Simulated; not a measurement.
# What a change does: single-point calculation on PtSe2

System: PtSe2 (C2/m, 6 atoms in the cell).
Method of run A: DFT PBE+D3(BJ), scalar-relativistic, plane waves, PAW, no spin polarisation.

The structure derives from an entry of the Crystallography Open Database. Text and figures count atoms from 1; the logs count them from 0 in places.

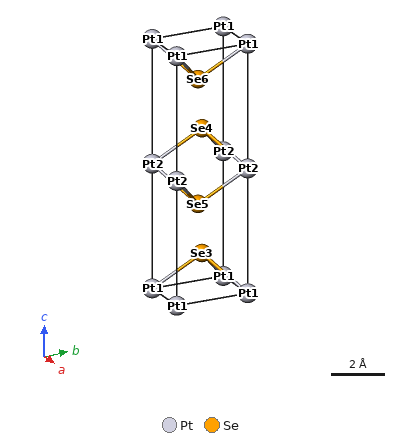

Figure 1. The structure as given in the input (ball-and-stick view of the cell of the calculation, seen slightly off an axis; atoms are numbered from 1 in the order of the input). An atom can appear more than once, as a periodic image. Near neighbours in the periodic cell (some may lie outside the picture): Pt has 6 Se at 2.33 to 2.63 Å; Se has 3 Pt at 2.33 to 2.63 Å.

Input file, run A:
```yaml
crystal:
  lattice:
    - [3.7717024303, 0.0, 0.0]
    - [-1.8858512152, 3.2663901202, 0.0]
    - [0.0, 0.0, 9.6436527086]
  atoms:
    - { symbol: Pt, position: [0.0, 0.0, 0.0] }
    - { symbol: Pt, position: [0.0, 0.0, 0.5] }
    - { symbol: Se, position: [0.2988916421, 0.5977832842, 0.132771875] }
    - { symbol: Se, position: [0.2988916421, 0.5977832842, 0.632771875] }
    - { symbol: Se, position: [0.7011083579, 0.4022167158, 0.367228125] }
    - { symbol: Se, position: [0.7011083579, 0.4022167158, 0.867228125] }
basis:
  ecutwfc: 420
kpoints:
  mp_grid: { grid: [12, 12, 6] }
hamiltonian:
  xc: pbe
  dispersion: d3bj
scf:
  occupations: { method: gaussian, width: 0.15 }
output:
  forces: true
  stress: true
  eigenvalues: true
```

Launched with:
```bash
dft run input.yaml --threads 2 --pin off --max-ram 5120MiB --backend cpu --events-out ev --progress --plain --runs-dir out
```

Hardware: 2 threads of Intel Xeon @ 2.50GHz (Skylake/Cascade Lake), 192 GiB of memory available, shared host.

Output, shortened to warnings, some set-up lines, iterations and results (run A):
```
Basis set: ecut = 420 eV, 2313 PW (Γ), exchange–correlation on 54×54×144 points (8 copies of the dense FFT grid, shifted against one another)
Symmetry: 8 space group operations
k-points: 242 of 864
Initial density: superposition of atomic densities (neutral atoms: chi_scale 0, normalization atom), corrected by the library's trained network
[...]
SCF iter   1: F=—  HF=-46926.571948 eV  |F-HF|=—  |Δ(HF+E_count)|=         —  Δρ=2.62e-3  dr2=6.70e-3  ethr=1.77e-3  ⟨swp⟩=5.4  Hψ=49226  notcnv=0  defer=81
SCF iter   2: F=—  HF=-46926.575013 eV  |F-HF|=—  |Δ(HF+E_count)|=   3.07e-3  Δρ=1.25e-3  dr2=2.36e-3  ethr=6.70e-6  ⟨swp⟩=2.9  Hψ=31696  notcnv=0  defer=105
SCF iter   3: F=—  HF=-46926.574166 eV  |F-HF|=—  |Δ(HF+E_count)|=   8.48e-4  Δρ=2.40e-4  dr2=7.10e-5  ethr=2.36e-6  ⟨swp⟩=2.4  Hψ=22914  notcnv=0  defer=105
SCF iter   4: F=—  HF=-46926.574150 eV  |F-HF|=—  |Δ(HF+E_count)|=   1.62e-5  Δρ=5.77e-5  dr2=6.41e-6  ethr=7.10e-8  ⟨swp⟩=2.6  Hψ=23698  notcnv=0  defer=105
SCF iter   5: F=—  HF=-46926.574149 eV  |F-HF|=—  |Δ(HF+E_count)|=   8.34e-7  Δρ=1.36e-5  dr2=1.29e-7  ethr=6.41e-9  ⟨swp⟩=2.0  Hψ=18947  notcnv=0  defer=105
SCF iter   6: F=-46926.574149 eV  HF=-46926.574149 eV  |F-HF|=1.79e-8  |Δ(HF+E_count)|=   2.65e-7  Δρ=3.38e-6  dr2=8.50e-9  ethr=1.00e-10  ⟨swp⟩=8.4  Hψ=59272  notcnv=0
SCF 1 converged in 6 iterations: F = -46926.574149 eV  dr2 = 8.50e-9
SCF converged after 6 iterations
Free energy (F): -46926.574149 eV
Harris-Foulkes:  -46926.574149 eV  (|F-HF|=1.79e-8)
Internal energy: -46926.547214 eV  (E = F + TS)
E sigma→0 (E₀):  -46926.560681 eV
Entropy (-TS):   -0.026935 eV (-4.489 meV/atom)
Fermi energy:    13.655379 eV
--- Per-component energies (eV) ---
  E_band       = -1875.088838
  E_kinetic    = 1753.297582
  E_local      = -13052.410598  (includes V_loc(G=0)·N_el)
  E_nonlocal   = -1978.862534
  E_hartree    = 6056.456619
  E_xc         = -942.522321
  E_vxc        = -1001.411047  (∫ρ·V_xc dr)
  E_paw        = -26557.006926  (= ΣΔE_a)
  E_vpaw       = 291.385448  (= ΣTr[D̂ρ^β])
  E_aug_tail   = -0.001979  (compensation charges beyond the density's cutoff)
  E_ewald      = -12202.555300
  E_disp       = -2.941756  (pairwise vdW)
  E_smearing   = -0.026935  (= −TS)
  E_closure    = -0.000000  (closes the sum)
  Σ components = -46926.574149   (vs F -46926.574149, Δ=0.00e0)
--- Forces (eV/Å), atoms counted from 1 ---
  atom   1  Pt    -0.00000000     0.00000000     0.00000000
  atom   2  Pt    -0.00000000     0.00000000     0.00000000
  atom   3  Se    -0.00000000     2.15506647     0.84809723
  atom   4  Se    -0.00000000     2.15506647     0.84809723
  atom   5  Se     0.00000000    -2.15506647    -0.84809723
  atom   6  Se     0.00000000    -2.15506647    -0.84809723
  max |Σ_I F_I| component: 1.39e-17 eV/Å
--- Stress (GPa, compression-positive) ---
       -2.768344      -0.000000      -0.000000
       -0.000000      12.060435      12.532191
       -0.000000      12.532193       4.621115
  P = ⅓ Tr σ = 4.6377 GPa (46.377 kbar)
```

The input of run B differs as follows (lines with − go, lines with + come):
```diff
-    - { symbol: Se, position: [0.2988916421, 0.5977832842, 0.132771875] }
-    - { symbol: Se, position: [0.2988916421, 0.5977832842, 0.632771875] }
-    - { symbol: Se, position: [0.7011083579, 0.4022167158, 0.367228125] }
-    - { symbol: Se, position: [0.7011083579, 0.4022167158, 0.867228125] }
+    - { symbol: Se, position: [0.3218527696, 0.6437055392, 0.132771875] }
+    - { symbol: Se, position: [0.3218527696, 0.6437055392, 0.632771875] }
+    - { symbol: Se, position: [0.6781472304, 0.3562944608, 0.367228125] }
+    - { symbol: Se, position: [0.6781472304, 0.3562944608, 0.867228125] }
```

Predict how the results change.

With the same functional and potentials, run B lies 135.1 meV per atom lower. The pressure goes from 4.64 to 0.48 GPa. The largest force goes from 2.316 to 0.623 eV/Å. The number of SCF iterations is the same.

Output, shortened to warnings, some set-up lines, iterations and results (run B):
```
Basis set: ecut = 420 eV, 2313 PW (Γ), exchange–correlation on 54×54×144 points (8 copies of the dense FFT grid, shifted against one another)
Symmetry: 8 space group operations
k-points: 242 of 864
Initial density: superposition of atomic densities (neutral atoms: chi_scale 0, normalization atom), corrected by the library's trained network
[...]
SCF iter   1: F=—  HF=-46927.382680 eV  |F-HF|=—  |Δ(HF+E_count)|=         —  Δρ=2.95e-3  dr2=8.97e-3  ethr=1.77e-3  ⟨swp⟩=5.3  Hψ=48540  notcnv=0  defer=51
SCF iter   2: F=—  HF=-46927.385346 eV  |F-HF|=—  |Δ(HF+E_count)|=   2.67e-3  Δρ=1.40e-3  dr2=3.21e-3  ethr=8.97e-6  ⟨swp⟩=2.0  Hψ=22087  notcnv=0  defer=63
SCF iter   3: F=—  HF=-46927.384726 eV  |F-HF|=—  |Δ(HF+E_count)|=   6.20e-4  Δρ=2.70e-4  dr2=7.91e-5  ethr=3.21e-6  ⟨swp⟩=2.0  Hψ=18048  notcnv=0  defer=63
SCF iter   4: F=—  HF=-46927.384716 eV  |F-HF|=—  |Δ(HF+E_count)|=   9.82e-6  Δρ=3.87e-5  dr2=2.33e-6  ethr=7.91e-8  ⟨swp⟩=2.0  Hψ=25334  notcnv=0  defer=63
SCF iter   5: F=—  HF=-46927.384717 eV  |F-HF|=—  |Δ(HF+E_count)|=   5.85e-7  Δρ=1.23e-5  dr2=3.41e-7  ethr=2.33e-9  ⟨swp⟩=2.9  Hψ=25178  notcnv=0  defer=63
SCF iter   6: F=-46927.384717 eV  HF=-46927.384717 eV  |F-HF|=2.14e-9  |Δ(HF+E_count)|=   8.80e-9  Δρ=3.45e-6  dr2=1.69e-8  ethr=1.00e-10  ⟨swp⟩=8.2  Hψ=58594  notcnv=0
SCF 1 converged in 6 iterations: F = -46927.384717 eV  dr2 = 1.69e-8
SCF converged after 6 iterations
Free energy (F): -46927.384717 eV
Harris-Foulkes:  -46927.384717 eV  (|F-HF|=2.14e-9)
Internal energy: -46927.366029 eV  (E = F + TS)
E sigma→0 (E₀):  -46927.375373 eV
Entropy (-TS):   -0.018687 eV (-3.115 meV/atom)
Fermi energy:    13.641994 eV
--- Per-component energies (eV) ---
  E_band       = -1873.319411
  E_kinetic    = 1749.677332
  E_local      = -12956.972968  (includes V_loc(G=0)·N_el)
  E_nonlocal   = -1979.704250
  E_hartree    = 6010.902630
  E_xc         = -941.554412
  E_vxc        = -1000.161505  (∫ρ·V_xc dr)
  E_paw        = -26556.543603  (= ΣΔE_a)
  E_vpaw       = 292.040897  (= ΣTr[D̂ρ^β])
  E_aug_tail   = -0.001998  (compensation charges beyond the density's cutoff)
  E_ewald      = -12250.227631
  E_disp       = -2.941131  (pairwise vdW)
  E_smearing   = -0.018687  (= −TS)
  E_closure    = 0.000000  (closes the sum)
  Σ components = -46927.384717   (vs F -46927.384717, Δ=0.00e0)
--- Forces (eV/Å), atoms counted from 1 ---
  atom   1  Pt     0.00000000     0.00000000     0.00000000
  atom   2  Pt     0.00000000     0.00000000     0.00000000
  atom   3  Se    -0.00000000     0.61697272     0.08834509
  atom   4  Se    -0.00000000     0.61697272     0.08834509
  atom   5  Se     0.00000000    -0.61697272    -0.08834509
  atom   6  Se     0.00000000    -0.61697272    -0.08834509
  max |Σ_I F_I| component: 2.22e-16 eV/Å
--- Stress (GPa, compression-positive) ---
       -1.346692      -0.000000      -0.000000
       -0.000000       2.313354       3.531150
       -0.000000       3.531152       0.476155
  P = ⅓ Tr σ = 0.4809 GPa (4.809 kbar)
```

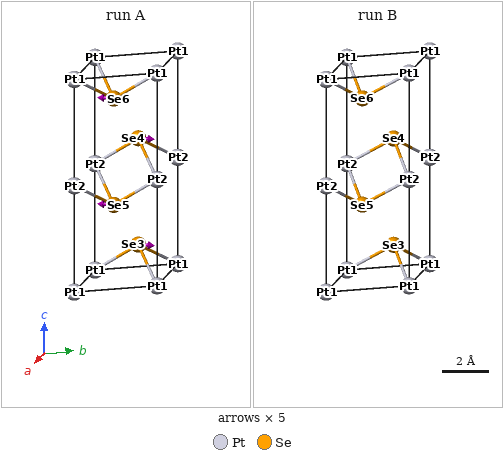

Figure 2. The two input geometries at one scale (ball-and-stick view of the cell of the calculation, seen slightly off an axis). The pink arrows on the first give the shifts of the atoms relative to the cell, magnified 5 times. The largest moves, 0.15 Å, are those of Se3, Se4, Se5 and Se6. Pt stays in place. The cell doesn't change. Among the contacts that change: Pt1–Se3 2.335 → 2.462 Å.

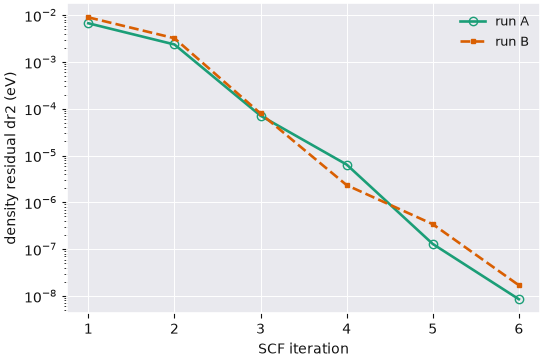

Figure 3. Convergence of the two runs: density residual dr2 against the SCF iteration. Run A takes 6 iterations in all, and run B takes 6.

The two runs side by side:

```tsv
quantity	run A	run B
outcome	converged	converged
free energy per atom (eV)	−7821.0957	−7821.2308
energy per atom, smearing taken to zero (eV)	−7821.0934	−7821.2292
gap on the mesh (eV)	0.00	0.00
pressure (GPa)	4.64	0.48
largest force (eV/Å)	2.316	0.623
SCF iterations	6	6
irreducible k-points	242	242
plane waves at Γ	2313	2313
wall time (shared host)	58 s	55 s
```

For both runs: Spin–orbit coupling is left out, which matters for Pt.
